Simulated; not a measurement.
**AlBH+ (singlet): one geometry, many settings**

What do other methods and options give for AlBH+ (singlet) at this geometry, and how long do they take?

Computed with an electronic-structure code, Gaussian basis. Level: the settings change from run to run.

24 further runs of the same task are left out: 2 for a known fault of the program, 8 that didn't finish, 14 set aside as unsound or not needed. Runs told in other sessions of the task aren't counted.

### Step 1. The geometry

The geometry is a PBE0/def2-TZVP stationary point (not a proven minimum) of the parent state, kept for this charge and spin.

3 atoms, charge 1, spin multiplicity 1.

Atoms are counted from 1 here; the program's logs count them from 0.

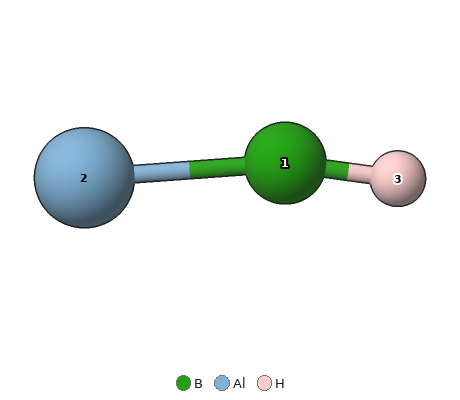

The structure; boron green, aluminium light blue, hydrogen pink; atoms are numbered from 1 in the order of the file.

Geometry (Å):

```xyz
3
charge 1, multiplicity 1
B     0.0000   -0.0920    0.3143
Al    0.0000   -0.0334   -1.8050
H     0.0000    0.1253    1.4907
```

### Step 2. CCSDT on RHF/cc-pVDZ

in.yaml reads:

```yaml
crystal:
  periodic: [false, false, false]
  atoms:
    - {symbol: B, position_ang: [0.000000, -0.091982, 0.314337]}
    - {symbol: Al, position_ang: [0.000000, -0.033351, -1.805038]}
    - {symbol: H, position_ang: [0.000000, 0.125333, 1.490702]}
basis:
  gaussian: {orbitals: cc-pVDZ}
total_charge: 1
magnetization: {spin_polarized: false}
correlation: {method: ccsdt, electrons: valence}
accuracy: high
scf: {lower_state_search: full}
```

Command:

```console
> dft run in.yaml --threads 1 --pin off --events-out ev --progress --plain --max-ram 2393MiB
```

Log, shortened:

```text
Functional definition: HF
  name "HF"
  cite "Fock, Z. Phys. 61, 126 (1930) doi:10.1007/BF01340294"
  parent pbe
[...]
718 factors; integrals over basis functions are off by at most 3.7e-9 eV
[...]
mean field -7260.16930262 eV, -266.8063007517 hartree, gradient 9.6e-8 eV, S^2 0.000000; 4 other end points of the search recorded, 0 dependent functions left out; unrestricted orbitals would lower it
determinant -7260.16930262 eV, -266.8063007517 hartree, with singles and doubles -7263.62544776 eV, -266.9333117431 hartree
determinant -7256.27242556 eV, -266.6630931612 hartree, with singles and doubles -7260.29493807 eV, -266.8109177694 hartree
6 core orbitals not correlated: weight in the atoms' cores, before any rotation towards them, 1.000 or more for the frozen orbitals, at most 0.000 for the correlated occupied ones
reference -7260.16930262 eV, -266.8063007517 hartree; 3, 3 occupied and 28, 28 virtual orbitals, 718 factors
second order -2.42458590 eV of doubles, -0.00000000 eV of singles
cycle   1  -3.05098897 eV  change   -6.3e-1 eV  update   8.5e-2
[...]
cycle  38  -3.52143246 eV  change  -6.8e-11 eV  update  4.8e-10
Total energy: -7263.69073508 eV, -266.9357110078 hartree
```

It took 2.2 s on 1 thread of Intel Xeon at 2.60GHz, shared host.

From the report: correlation -3.5214 eV; T1 0.028; largest double amplitude 0.12.

### Step 3. MRCISD+Q(2,6)/STO-3G

Changes to in.yaml since step 2:

```diff
@@ -7,6 +7,5 @@
 basis:
-  gaussian: {orbitals: cc-pVDZ}
+  gaussian: {orbitals: STO-3G}
 total_charge: 1
-magnetization: {spin_polarized: false}
-correlation: {method: ccsdt, electrons: valence}
+correlation: {method: fic_mrcisd_q, electrons: outside_noble_gas, active_space: {window: {electrons: 2, orbitals: 6}}}
 accuracy: high
```

The command is unchanged.

Log, shortened:

```text
Functional definition: HF
  name "HF"
  cite "Fock, Z. Phys. 61, 126 (1930) doi:10.1007/BF01340294"
  parent pbe
[...]
242 factors; integrals over basis functions are off by at most 2.9e-8 eV
[...]
mean field -7174.51241361 eV, -263.6584681411 hartree, gradient 3.7e-8 eV, S^2 0.000000; 6 other end points of the search recorded, 0 dependent functions left out; unrestricted orbitals would lower it
reference -7174.51241361 eV, -263.6584681411 hartree; 9, 9 occupied and 6, 6 virtual orbitals, 242 factors
state -7175.44571928 eV, -263.6927664918 hartree
contracted CI cycle   1: correlation 0.00000000 eV, 0.0000000000 hartree, residual 6.41e0 eV
contracted CI cycle   2: correlation -1.12635244 eV, -0.0413926885 hartree, residual 2.04e0 eV
contracted CI cycle   3: correlation -1.28622845 eV, -0.0472680235 hartree, residual 8.43e-1 eV
contracted CI cycle   4: correlation -1.30990308 eV, -0.0481380503 hartree, residual 2.88e-1 eV
[...]
contracted CI cycle  13: correlation -1.47313506 eV, -0.0541367149 hartree, residual 1.27e-4 eV
contracted CI cycle  14: correlation -1.47313506 eV, -0.0541367150 hartree, residual 4.11e-5 eV
contracted CI cycle  15: correlation -1.47313506 eV, -0.0541367150 hartree, residual 1.71e-5 eV
contracted CI cycle  16: correlation -1.47313506 eV, -0.0541367150 hartree, residual 5.43e-6 eV
contracted CI cycle  17: correlation -1.47313506 eV, -0.0541367150 hartree, residual 1.62e-6 eV
state -7175.29220473 eV, -263.6871249363 hartree; corrected -7176.86296277 eV, -263.7448492293 hartree
state -7175.29220473 eV, -263.6871249363 hartree; corrected -7176.86296277 eV, -263.7448492293 hartree
the orbitals are reached from a further start. From the first start the search ends at -7175.44563844 eV, -263.6927635209 hartree
WARN: 1 active orbitals are nearly empty or full. The corrections depend on them more than the energy does, and are more stable in an active space without them
WARN: the results are in doubt because another end's mean lies 0.154 eV lower, and its corrected mean 0.031 eV higher
Total energy: -7176.86296277 eV, -263.7448492293 hartree
In doubt: another end's mean lies 0.154 eV lower, and its corrected mean 0.031 eV higher
```

Run time: 1.4 s. Hardware: 1 thread of Intel Xeon at 2.60GHz, shared host.

From the report: 26 determinants; active occupations 1.91, 0.04, 0.04, 0.00, 0.00, 0.00. Mind the lines of doubt at the end of the log.

### Step 4. CCSD(T) on RHF/aug-cc-pVDZ

in.yaml reads:

```yaml
crystal:
  periodic: [false, false, false]
  atoms:
    - {symbol: B, position_ang: [0.000000, -0.091982, 0.314337]}
    - {symbol: Al, position_ang: [0.000000, -0.033351, -1.805038]}
    - {symbol: H, position_ang: [0.000000, 0.125333, 1.490702]}
basis:
  gaussian: {orbitals: aug-cc-pVDZ}
total_charge: 1
magnetization: {spin_polarized: false}
correlation: {method: ccsd_t, electrons: outside_noble_gas}
```

Same command.

Log, shortened:

```text
Functional definition: HF
  name "HF"
  cite "Fock, Z. Phys. 61, 126 (1930) doi:10.1007/BF01340294"
  parent pbe
[...]
588 factors; integrals over basis functions are off by at most 5.2e-4 eV
[...]
mean field -7260.19425543 eV, -266.8072177506 hartree, gradient 1.9e-6 eV, S^2 0.000000; 4 other end points of the search recorded, 0 dependent functions left out; unrestricted orbitals would lower it
determinant -7260.19425543 eV, -266.8072177506 hartree, with singles and doubles -7263.69942980 eV, -266.9360305328 hartree
determinant -7256.30863522 eV, -266.6644238418 hartree, with singles and doubles -7260.40049468 eV, -266.8147969031 hartree
6 core orbitals not correlated: weight in the atoms' cores, before any rotation towards them, 1.000 or more for the frozen orbitals, at most 0.000 for the correlated occupied ones
reference -7260.19425543 eV, -266.8072177506 hartree; 3, 3 occupied and 50, 50 virtual orbitals, 588 factors
second order -2.47211748 eV of doubles, -0.00000000 eV of singles
cycle   1  -3.46450486 eV  change   -7.4e-2 eV  update   2.1e-2
[...]
cycle  13  -3.47667113 eV  change   -2.7e-6 eV  update   4.6e-6
perturbative correction -0.07500573 eV, -0.0027564099 hartree
Total energy: -7263.74593230 eV, -266.9377394681 hartree
```

Wall time 1.6 s (1 thread of Intel Xeon at 2.60GHz, shared host).

From the report: correlation -3.5517 eV; T1 0.026; largest double amplitude 0.10.

### Step 5. CCSDT(Q)/B on RHF/cc-pVDZ

Changes to in.yaml since step 4:

```diff
@@ -7,5 +7,6 @@
 basis:
-  gaussian: {orbitals: aug-cc-pVDZ}
+  gaussian: {orbitals: cc-pVDZ}
 total_charge: 1
 magnetization: {spin_polarized: false}
-correlation: {method: ccsd_t, electrons: outside_noble_gas}
+correlation: {method: ccsdt_q_b, electrons: outside_noble_gas, diis_vectors: 12}
+output: {forces: true}
```

Same command.

Log, shortened:

```text
Functional definition: HF
  name "HF"
  cite "Fock, Z. Phys. 61, 126 (1930) doi:10.1007/BF01340294"
  parent pbe
[...]
654 factors; integrals over basis functions are off by at most 2.0e-7 eV
[...]
mean field -7260.16930260 eV, -266.8063007511 hartree, gradient 1.1e-6 eV, S^2 0.000000; 4 other end points of the search recorded, 0 dependent functions left out; unrestricted orbitals would lower it
determinant -7260.16930260 eV, -266.8063007511 hartree, with singles and doubles -7263.62544647 eV, -266.9333116955 hartree
determinant -7256.27242553 eV, -266.6630931602 hartree, with singles and doubles -7260.29493676 eV, -266.8109177214 hartree
6 core orbitals not correlated: weight in the atoms' cores, before any rotation towards them, 1.000 or more for the frozen orbitals, at most 0.000 for the correlated occupied ones
reference -7260.16930260 eV, -266.8063007511 hartree; 3, 3 occupied and 28, 28 virtual orbitals, 654 factors
second order -2.42458589 eV of doubles, -0.00000000 eV of singles
cycle   1  -3.05098924 eV  change   -6.3e-1 eV  update   8.5e-2
[...]
cycle  20  -3.52143334 eV  change   -6.3e-7 eV  update   5.9e-7
perturbative correction -0.00408409 eV, -0.0001500875 hartree
[...]
Total energy: -7263.69482003 eV, -266.9358611271 hartree
Atom 0 at     0.000000    -0.091982     0.314337 Å, force    -0.000000    -0.489662     2.962946 eV/Å
Atom 1 at     0.000000    -0.033351    -1.805038 Å, force    -0.000000     0.217096    -3.178783 eV/Å
Atom 2 at     0.000000     0.125333     1.490702 Å, force    -0.000000     0.272566     0.215837 eV/Å
Dipole moment:     0.000000    -0.080207     0.675312 e Å
```

Run time: 9 s. Hardware: 1 thread of Intel Xeon at 2.60GHz, shared host; peak memory 0.27 GiB.

From the report: correlation -3.5255 eV; T1 0.028; largest double amplitude 0.12.

### Step 6. CCSDT on UHF/def2-SVPD

in.yaml reads:

```yaml
crystal:
  periodic: [false, false, false]
  atoms:
    - {symbol: B, position_ang: [0.000000, -0.091982, 0.314337]}
    - {symbol: Al, position_ang: [0.000000, -0.033351, -1.805038]}
    - {symbol: H, position_ang: [0.000000, 0.125333, 1.490702]}
basis:
  gaussian: {orbitals: def2-SVPD}
total_charge: 1
magnetization: {spin_polarized: true, initial_magnetization: 0}
correlation: {method: ccsdt, electrons: valence}
```

The command is unchanged.

Log, shortened:

```text
Functional definition: HF
  name "HF"
  cite "Fock, Z. Phys. 61, 126 (1930) doi:10.1007/BF01340294"
  parent pbe
[...]
807 factors; integrals over basis functions are off by at most 2.0e-7 eV
[...]
mean field -7257.63918598 eV, -266.7133206804 hartree, gradient 2.6e-6 eV, S^2 0.790578; 19 other end points of the search recorded, 0 dependent functions left out
determinant -7257.63918598 eV, -266.7133206804 hartree, with singles and doubles -7260.70969166 eV, -266.8261596826 hartree
determinant -7257.35414572 eV, -266.7028456439 hartree, with singles and doubles -7260.24374169 eV, -266.8090363372 hartree
determinant -7257.24010967 eV, -266.6986548963 hartree, with singles and doubles -7260.24461519 eV, -266.8090684375 hartree
determinant -7254.81394247 eV, -266.6094948962 hartree, with singles and doubles -7257.80228980 eV, -266.7193146351 hartree
[...]
determinant -7257.63918598 eV, -266.7133206804 hartree, with singles and doubles -7260.75059842 eV, -266.8276629784 hartree
determinant -7257.35414572 eV, -266.7028456439 hartree, with singles and doubles -7260.24809385 eV, -266.8091962760 hartree
determinant -7257.24010967 eV, -266.6986548963 hartree, with singles and doubles -7260.21893055 eV, -266.8081245445 hartree
determinant -7257.29464827 eV, -266.7006591530 hartree, with singles and doubles -7260.81999471 eV, -266.8302132449 hartree
6 core orbitals not correlated: weight in the atoms' cores, before any rotation towards them, 1.000 or more for the frozen orbitals, at most 0.000 for the correlated occupied ones
reference -7257.63918598 eV, -266.7133206804 hartree; 3, 3 occupied and 43, 43 virtual orbitals, 807 factors
second order -2.13658092 eV of doubles, -0.00000000 eV of singles
cycle   1  -2.65371566 eV  change   -5.2e-1 eV  update   8.0e-2
[...]
cycle  35  -3.24356302 eV  change   -6.3e-7 eV  update   7.1e-7
Total energy: -7260.88274901 eV, -266.8325194229 hartree
```

Wall time 22 s (1 thread of Intel Xeon at 2.60GHz, shared host).

From the report: ⟨S²⟩ of the determinant 0.791 (pure singlet: 0.00); correlation -3.2436 eV; T1 0.175; largest double amplitude 0.17. The determinant of CCSDT (⟨S²⟩ 0.79) is far from a pure spin state, so its energy mixes those of several spin states; high orders of coupled cluster remove much of that, low ones don't.

### Step 7. The runs in one table

Where basis and cores are those of an earlier RCCSDTQ/cc-pVDZ run (-7263.6962 eV), and the records show the same count of frozen orbitals and kind of state, the miss against it is given; a blank cell means that this couldn't be shown. † marks a result that the program doubts.

```tsv
level	correlated	functions	energy (eV)	from RCCSDTQ (meV)	time
CCSDT on RHF/cc-pVDZ	valence	37	-7263.6907	5.5	2.2 s
MRCISD+Q(2,6)/STO-3G †	outside noble gas	15	-7176.8630		1.4 s
CCSD(T) on RHF/aug-cc-pVDZ	outside noble gas	59	-7263.7459		1.6 s
CCSDT(Q)/B on RHF/cc-pVDZ	outside noble gas	37	-7263.6948	1.4	9 s
CCSDT on UHF/def2-SVPD	valence	52	-7260.8827		22 s
```

### Step 8. Results

| quantity | value |
| --- | --- |
| runs | 5 |
| quickest | MRCISD+Q(2,6)/STO-3G †, 1.4 s |
| slowest | CCSDT on UHF/def2-SVPD, 22 s |

Total energies in different bases, with other cores or another treatment of relativity can't be set against each other. CCSDT on UHF/def2-SVPD took 16 times as long as MRCISD+Q(2,6)/STO-3G †; the jobs differ in more than the method. Among the correlated runs with a miss given, it spans +1 to +5 meV.
